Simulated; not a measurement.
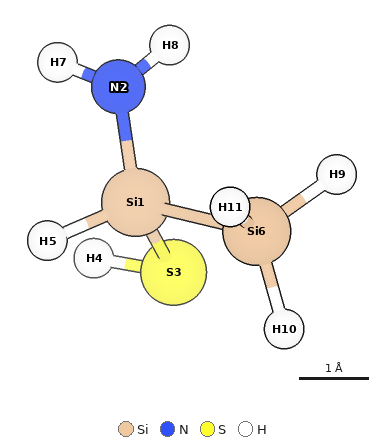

*The structure as given in the input (ball-and-stick view, seen at a tilt; atoms are numbered from 1 in the order of the input).*

Nudged elastic band of Si2NH7S

Si2NH7S, computed with RHF/6-31G.

Figures and captions count atoms from 1; the log counts them from 0 in places.

### Output
```
Functional definition: HF
  name "HF"
  cite "Fock, Z. Phys. 61, 126 (1930) doi:10.1007/BF01340294"
  parent pbe
  exchange = exact_x
  correlation = 0
826 factors; integrals over basis functions are off by at most 1.6e-4 eV
mean field evaluation 1: about -28127.6700 eV, gradient 2.9e1 eV
mean field evaluation 2: about -28127.6747 eV, gradient 2.9e1 eV
mean field evaluation 4: about -28130.0040 eV, gradient 2.5e0 eV
mean field evaluation 8: about -28130.0276 eV, gradient 1.5e-2 eV
mean field -28130.02763756 eV, -1033.7594484627 hartree, gradient 4.4e-5 eV, S^2 0.000000; 0 other end points of the search recorded, 0 dependent functions left out
the calculation of the forces begins
reference -28130.02763756 eV, -1033.7594484627 hartree; 29, 29 occupied and 33, 33 virtual orbitals, 826 factors
826 factors; integrals over basis functions are off by at most 1.7e-4 eV
mean field evaluation 16: about -28129.8678 eV, gradient 1.9e-1 eV
mean field -28129.86806070 eV, -1033.7535841212 hartree, gradient 5.6e-5 eV, S^2 0.000000; 0 other end points of the search recorded, 0 dependent functions left out
[... from here on the field's lines of each further geometry are left out, up to the last ...]
WARN: NEB end point (image 0): max|allowed force component| = 2.129e0 eV/Å (the criterion of neb.relax_end_points is 1.000e-2). That is over neb.f_tol: it is no minimum, so the barrier can be far off. Relax it first
WARN: NEB end point (image 5): max|allowed force component| = 2.301e0 eV/Å (the criterion of neb.relax_end_points is 1.000e-2). That is over neb.f_tol: it is no minimum, so the barrier can be far off. Relax it first
NEB iter   1: max|band force component| = 1.764e1 eV/Å  barrier→ = 4.7820 eV  barrier← = 4.6224 eV  Δτ_max = 0.2000 Å  (187 SCF iters)
NEB iter   2: max|band force component| = 2.359e0 eV/Å  barrier→ = 2.3284 eV  barrier← = 2.1688 eV  Δτ_max = 0.2000 Å  (113 SCF iters)
NEB iter   3: max|band force component| = 4.917e0 eV/Å  barrier→ = 1.5632 eV  barrier← = 1.4036 eV  Δτ_max = 0.1007 Å  (117 SCF iters)
NEB iter   4: max|band force component| = 1.238e0 eV/Å  barrier→ = 1.4190 eV  barrier← = 1.2594 eV  Δτ_max = 0.1953 Å  (119 SCF iters)
NEB iter   5: max|band force component| = 1.321e0 eV/Å  barrier→ = 1.1476 eV  barrier← = 0.9880 eV  Δτ_max = 0.1006 Å  (103 SCF iters)
NEB iter   6: max|band force component| = 1.542e0 eV/Å  barrier→ = 0.7565 eV  barrier← = 0.5969 eV  Δτ_max = 0.0503 Å  (106 SCF iters)
NEB iter   7: max|band force component| = 7.862e-1 eV/Å  barrier→ = 0.6619 eV  barrier← = 0.5024 eV  Δτ_max = 0.1004 Å  (92 SCF iters)
NEB iter   8: max|band force component| = 6.658e-1 eV/Å  barrier→ = 0.3849 eV  barrier← = 0.2253 eV  Δτ_max = 0.1011 Å  (112 SCF iters)
NEB iter   9: max|band force component| = 5.505e-1 eV/Å  barrier→ = 0.3220 eV  barrier← = 0.1624 eV  Δτ_max = 0.0803 Å  (99 SCF iters)
NEB iter  10: max|band force component| = 1.351e0 eV/Å  barrier→ = 0.2871 eV  barrier← = 0.1276 eV  CI = image 3  Δτ_max = 0.1005 Å  (93 SCF iters)
NEB iter  11: max|band force component| = 1.818e0 eV/Å  barrier→ = 0.5020 eV  barrier← = 0.3424 eV  CI = image 3  Δτ_max = 0.2000 Å  (98 SCF iters)
NEB iter  12: max|band force component| = 1.463e0 eV/Å  barrier→ = 1.1061 eV  barrier← = 0.9465 eV  CI = image 3  Δτ_max = 0.1804 Å  (95 SCF iters)
NEB iter  13: max|band force component| = 1.375e0 eV/Å  barrier→ = 1.3453 eV  barrier← = 1.1857 eV  CI = image 3  Δτ_max = 0.1541 Å  (111 SCF iters)
NEB iter  14: max|band force component| = 1.164e0 eV/Å  barrier→ = 1.3711 eV  barrier← = 1.2115 eV  CI = image 3  Δτ_max = 0.1181 Å  (97 SCF iters)
NEB iter  15: max|band force component| = 5.271e-1 eV/Å  barrier→ = 1.3337 eV  barrier← = 1.1741 eV  CI = image 3  Δτ_max = 0.0473 Å  (98 SCF iters)
NEB iter  16: max|band force component| = 3.433e-1 eV/Å  barrier→ = 1.3103 eV  barrier← = 1.1508 eV  CI = image 3  Δτ_max = 0.0490 Å  (94 SCF iters)
NEB iter  17: max|band force component| = 8.207e-2 eV/Å  barrier→ = 1.3036 eV  barrier← = 1.1441 eV  CI = image 3  Δτ_max = 0.0214 Å  (91 SCF iters)
NEB iter  18: max|band force component| = 5.301e-2 eV/Å  barrier→ = 1.3023 eV  barrier← = 1.1428 eV  CI = image 3  Δτ_max = 0.0336 Å  (93 SCF iters)
NEB iter  19: max|band force component| = 4.924e-2 eV/Å  barrier→ = 1.3014 eV  barrier← = 1.1419 eV  CI = image 3  Δτ_max = 0.0305 Å  (91 SCF iters)
NEB iter  20: max|band force component| = 5.430e-2 eV/Å  barrier→ = 1.3006 eV  barrier← = 1.1410 eV  CI = image 3  Δτ_max = 0.0639 Å  (25 SCF iters)
NEB iter  21: max|band force component| = 8.368e-2 eV/Å  barrier→ = 1.2994 eV  barrier← = 1.1399 eV  CI = image 3  Δτ_max = 0.0319 Å  (90 SCF iters)
NEB iter  22: max|band force component| = 8.327e-2 eV/Å  barrier→ = 1.2986 eV  barrier← = 1.1390 eV  CI = image 3  Δτ_max = 0.0319 Å  (94 SCF iters)
NEB iter  23: max|band force component| = 6.744e-2 eV/Å  barrier→ = 1.2979 eV  barrier← = 1.1383 eV  CI = image 3  Δτ_max = 0.0319 Å  (91 SCF iters)
NEB iter  24: max|band force component| = 7.447e-2 eV/Å  barrier→ = 1.2975 eV  barrier← = 1.1379 eV  CI = image 3  Δτ_max = 0.0160 Å  (92 SCF iters)
NEB iter  25: max|band force component| = 7.214e-2 eV/Å  barrier→ = 1.2973 eV  barrier← = 1.1377 eV  CI = image 3  Δτ_max = 0.0160 Å  (94 SCF iters)
NEB iter  26: max|band force component| = 5.680e-2 eV/Å  barrier→ = 1.2971 eV  barrier← = 1.1375 eV  CI = image 3  Δτ_max = 0.0160 Å  (93 SCF iters)
the calculation of the forces begins
reference -28129.99317309 eV, -1033.7581819169 hartree; 29, 29 occupied and 33, 33 virtual orbitals, 826 factors
these checks for a lower state are left out or cut short: stability, starts, cluster_reference, orbital_swaps, neighbouring_geometries, increment
826 factors; integrals over basis functions are off by at most 2.0e-4 eV
mean field -28128.75177757 eV, -1033.7125614731 hartree, gradient 1.3e-6 eV, S^2 0.000000; 0 other end points of the search recorded, 0 dependent functions left out
the calculation of the forces begins
reference -28128.75177757 eV, -1033.7125614731 hartree; 29, 29 occupied and 33, 33 virtual orbitals, 826 factors
NEB iter  27: max|band force component| = 3.479e-2 eV/Å  barrier→ = 1.2969 eV  barrier← = 1.1374 eV  CI = image 3  CI's point: of a kind that is not told: the force calls were inconclusive, a negative curvature could not be distinguished from the path's own, the only one lies far off the path, or fixed occupations may fill a level only in part  Δτ_max = 0.0000 Å  (1051 SCF iters)
```

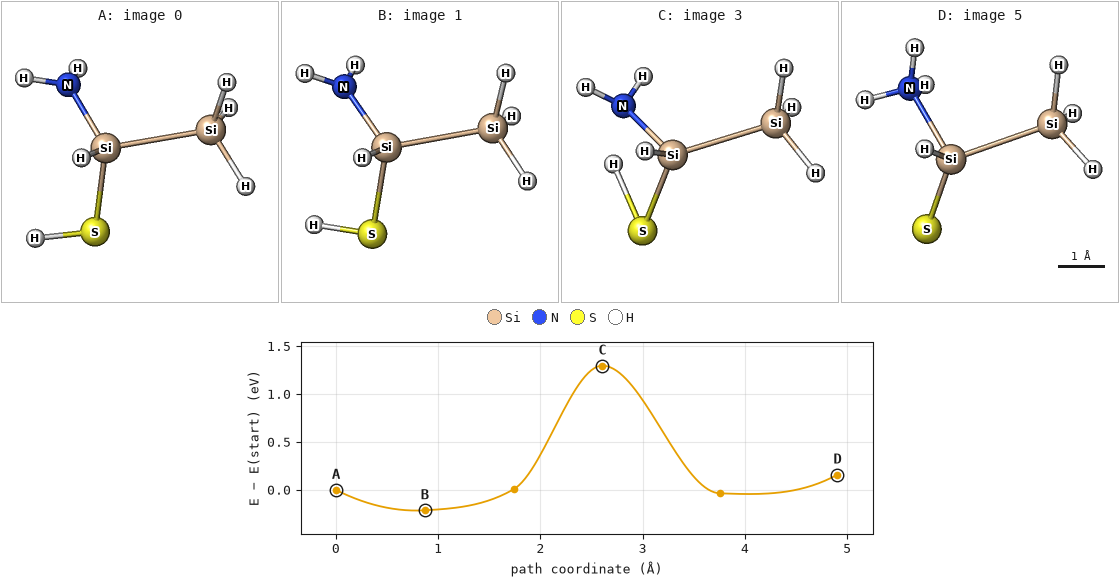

*Images of the last band (counted from 0; ball-and-stick, seen at a tilt) above the energy along the path; the line is a cubic interpolation that uses the forces.*

The highest image is number 3, 1.297 eV above the start and 1.137 eV above the end (the climbing image); the end lies 0.160 eV above the start. The path is 4.90 Å long. The band converged in 27 iterations. The end points carry forces over 0.1 eV/Å, so they aren't fully relaxed minima and the barriers are approximate.

```
Total energy: -28128.73071023 eV, -1033.7117872624 hartree
Atom 0 at    -0.410799     0.152066    -0.696597 Å, force    -0.001023    -0.010327    -0.004790 eV/Å
Atom 1 at     1.299206     0.934662    -0.521807 Å, force    -0.002794    -0.005126    -0.002824 eV/Å
Atom 2 at     0.540026    -1.125592    -2.223007 Å, force     0.000805     0.005191     0.005893 eV/Å
Atom 3 at     1.558961    -0.022472    -1.540807 Å, force    -0.001184    -0.003871    -0.003461 eV/Å
Atom 4 at    -1.307870     1.236098    -1.181823 Å, force    -0.001056     0.001175    -0.000199 eV/Å
Atom 5 at    -1.124703    -0.808863     1.346158 Å, force     0.003251     0.001881    -0.000095 eV/Å
Atom 6 at     1.416946     1.883109    -0.825997 Å, force     0.001686     0.004034     0.005349 eV/Å
Atom 7 at     1.833532     0.767626     0.309997 Å, force     0.003626     0.006984     0.000950 eV/Å
Atom 8 at     0.035215    -1.492582     1.986215 Å, force    -0.002577    -0.001007    -0.002054 eV/Å
Atom 9 at    -2.217492    -1.785447     1.086679 Å, force    -0.002450     0.000671     0.000100 eV/Å
Atom 10 at    -1.623020     0.261394     2.260986 Å, force     0.001715     0.000397     0.001132 eV/Å
Dipole moment:     0.038351     0.842940     0.894131 e Å
```

### The last band as extended XYZ (Å, eV, eV/Å)
```
11
Properties=species:S:1:pos:R:3:forces:R:3 image=0 energy=-28130.02764
Si   -0.0482    0.3657   -0.4772   -1.8457   0.2648   0.9174
N     1.2330    1.2260    0.2735    2.1286   0.5285  -0.0778
S     0.4722   -1.0290   -2.0357    0.4264  -0.7168  -1.0195
H     0.9054   -0.0960   -2.9010    0.2103  -0.0854  -0.5178
H    -0.9278    1.4103   -1.0630   -0.0182   0.0058  -0.1114
Si   -1.1283   -0.9519    1.1278   -0.1465  -0.1352   0.2673
H     1.5941    2.0635   -0.1551   -0.2655  -0.2388   0.4619
H     1.9591    0.7295    0.7652   -0.4532   0.3892   0.0397
H    -0.1156   -1.7587    1.8641    0.0694  -0.0445   0.0414
H    -2.1064   -1.8769    0.4972   -0.0605  -0.0312  -0.0557
H    -1.8376   -0.0825    2.1042   -0.0451   0.0636   0.0545
11
Properties=species:S:1:pos:R:3:forces:R:3 image=1 energy=-28130.24053
Si   -0.1686    0.3692   -0.5040    0.0200  -0.0147   0.0134
N     1.2243    1.2683    0.0696   -0.0344   0.0053  -0.0121
S     0.4133   -1.0879   -2.1449   -0.0051  -0.0127   0.0409
H     1.4372   -0.4001   -2.7022   -0.0223   0.0109  -0.0555
H    -1.1000    1.3749   -1.0828    0.0158  -0.0060  -0.0078
Si   -1.1398   -0.9494    1.2088    0.0053   0.0049  -0.0078
H     1.4126    2.1978   -0.2293    0.0196   0.0049   0.0199
H     1.9339    0.8774    0.6453    0.0077   0.0075   0.0146
H    -0.1104   -1.8799    1.7539   -0.0050  -0.0040   0.0064
H    -2.2985   -1.7267    0.6851    0.0113   0.0009  -0.0079
H    -1.6041   -0.0437    2.3005   -0.0129   0.0030  -0.0041
11
Properties=species:S:1:pos:R:3:forces:R:3 image=2 energy=-28130.02187
Si   -0.3058    0.3298   -0.5842    0.0858   0.0846   0.0608
N     1.1785    1.1683   -0.1505   -0.1078   0.1855   0.2564
S     0.4458   -0.9855   -2.2675   -0.0617  -0.0173   0.0380
H     1.6538   -0.3920   -2.0829    0.0748  -0.3674  -0.4418
H    -1.2763    1.3208   -1.1198   -0.0003  -0.0311  -0.0298
Si   -1.1317   -0.8833    1.2734    0.0086   0.0044  -0.0056
H     1.4624    2.0157   -0.5850   -0.0072   0.0901   0.0715
H     1.8543    0.7844    0.4689    0.0042   0.0760   0.0832
H    -0.0102   -1.6636    1.8705   -0.0042  -0.0151   0.0057
H    -2.2451   -1.7996    0.8988    0.0136   0.0075  -0.0381
H    -1.6258    0.1049    2.2782   -0.0057  -0.0173  -0.0004
11
Properties=species:S:1:pos:R:3:forces:R:3 image=3 energy=-28128.73071
Si   -0.4108    0.1521   -0.6966   -0.0010  -0.0103  -0.0048
N     1.2992    0.9347   -0.5218   -0.0028  -0.0051  -0.0028
S     0.5400   -1.1256   -2.2230    0.0008   0.0052   0.0059
H     1.5590   -0.0225   -1.5408   -0.0012  -0.0039  -0.0035
H    -1.3079    1.2361   -1.1818   -0.0011   0.0012  -0.0002
Si   -1.1247   -0.8089    1.3462    0.0033   0.0019  -0.0001
H     1.4169    1.8831   -0.8260    0.0017   0.0040   0.0053
H     1.8335    0.7676    0.3100    0.0036   0.0070   0.0009
H     0.0352   -1.4926    1.9862   -0.0026  -0.0010  -0.0021
H    -2.2175   -1.7854    1.0867   -0.0024   0.0007   0.0001
H    -1.6230    0.2614    2.2610    0.0017   0.0004   0.0011
11
Properties=species:S:1:pos:R:3:forces:R:3 image=4 energy=-28130.06328
Si   -0.4414   -0.1468   -0.8937    0.0080  -0.0099  -0.0091
N     1.2995    0.8965   -0.5725   -0.0055  -0.0176  -0.0083
S     0.1495   -1.6032   -2.2918   -0.0161  -0.0165  -0.0032
H     1.8682    0.6036   -1.3517    0.0095   0.0327   0.0058
H    -1.2103    1.0621   -1.3255    0.0033  -0.0036  -0.0030
Si   -1.0556   -0.7416    1.3271    0.0042   0.0038  -0.0017
H     1.1545    1.8894   -0.6015   -0.0053   0.0032   0.0212
H     1.7566    0.6371    0.2828   -0.0029  -0.0022   0.0028
H     0.1310   -1.3314    2.0212   -0.0005   0.0007  -0.0036
H    -2.1672   -1.7296    1.3010   -0.0032   0.0040   0.0042
H    -1.4849    0.4638    2.1047    0.0084   0.0053  -0.0052
11
Properties=species:S:1:pos:R:3:forces:R:3 image=5 energy=-28129.86806
Si   -0.3446   -0.2751   -0.9186   -1.5904   1.9198   1.4214
N     1.2025    0.9003   -0.5818    1.2274   0.7421   0.1458
S     0.3869   -1.7540   -2.0180    1.0649  -2.3009  -1.7876
H     1.5839    1.1205   -1.5000   -0.2033  -0.0287   0.4410
H    -1.1922    0.8198   -1.4924    0.0022  -0.0187  -0.0571
Si   -1.0328   -0.6633    1.2953   -0.1852  -0.1369   0.2703
H     1.0273    1.7621   -0.0695   -0.0065  -0.5199  -0.3056
H     1.9067    0.3501   -0.0956   -0.3362   0.2998  -0.1831
H     0.0459   -1.3715    2.0404    0.0901  -0.0288   0.0466
H    -2.2624   -1.4968    1.3120   -0.0756  -0.0423   0.0073
H    -1.3212    0.6080    2.0282    0.0126   0.1145   0.0010
```

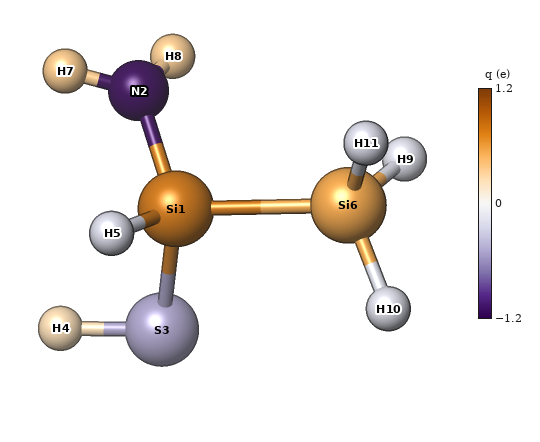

*Mulliken charges, as the colour of each atom (ball-and-stick view, seen at a tilt; atoms are numbered from 1 in the order of the input).*

By element: Si +0.55 to +0.81, N −1.17, S −0.55 and H −0.18 to +0.38 e.

This output came from the following input.

### The input
```yaml
crystal:
  periodic: [false, false, false]
  atoms:
    - {symbol: Si, position_ang: [-0.048188, 0.365737, -0.477161]}
    - {symbol: N, position_ang: [1.232956, 1.226028, 0.273467]}
    - {symbol: S, position_ang: [0.472232, -1.029032, -2.035725]}
    - {symbol: H, position_ang: [0.905423, -0.096002, -2.900977]}
    - {symbol: H, position_ang: [-0.927768, 1.410276, -1.063039]}
    - {symbol: Si, position_ang: [-1.128258, -0.951852, 1.127789]}
    - {symbol: H, position_ang: [1.594065, 2.063492, -0.155105]}
    - {symbol: H, position_ang: [1.959080, 0.729517, 0.765233]}
    - {symbol: H, position_ang: [-0.115575, -1.758698, 1.864105]}
    - {symbol: H, position_ang: [-2.106395, -1.876922, 0.497241]}
    - {symbol: H, position_ang: [-1.837571, -0.082544, 2.104170]}
basis:
  gaussian: {orbitals: 6-31G}
hamiltonian: {xc: hf}
neb:
  images: 4
  climbing: true
  max_iterations: 40
  initial_path: linear
  final_atoms:
    - {symbol: Si, position_ang: [-0.363749, 0.022674, -0.951536]}
    - {symbol: N, position_ang: [1.297198, 0.892484, -0.340464]}
    - {symbol: S, position_ang: [0.215209, -1.170592, -2.425264]}
    - {symbol: H, position_ang: [1.708266, 1.312306, -1.172143]}
    - {symbol: H, position_ang: [-1.084079, 1.315271, -1.189751]}
    - {symbol: Si, position_ang: [-1.109570, -0.877488, 1.087796]}
    - {symbol: H, position_ang: [1.210509, 1.596181, 0.389662]}
    - {symbol: H, position_ang: [1.934020, 0.159834, -0.035992]}
    - {symbol: H, position_ang: [-0.119587, -1.871031, 1.591007]}
    - {symbol: H, position_ang: [-2.421359, -1.549702, 0.903127]}
    - {symbol: H, position_ang: [-1.266858, 0.170063, 2.143559]}
```

Launch command:
```bash
dft run in.yaml --threads 4 --pin off --events-out ev --progress --plain --max-ram 9574MiB
```

### Summary

```json
{"quantity": "outcome", "value": "converged"}
{"quantity": "highest image above the start", "value": "1.297 eV"}
{"quantity": "highest image above the end", "value": "1.137 eV"}
{"quantity": "dipole moment (one image of the band)", "value": "5.91 D"}
{"quantity": "hardware", "value": "4 threads of Arm Neoverse V1, 23 GiB of memory available, shared host"}
{"quantity": "wall time", "value": "76 s (CPU time 4 min)"}
{"quantity": "peak memory", "value": "0.56 GiB"}
```
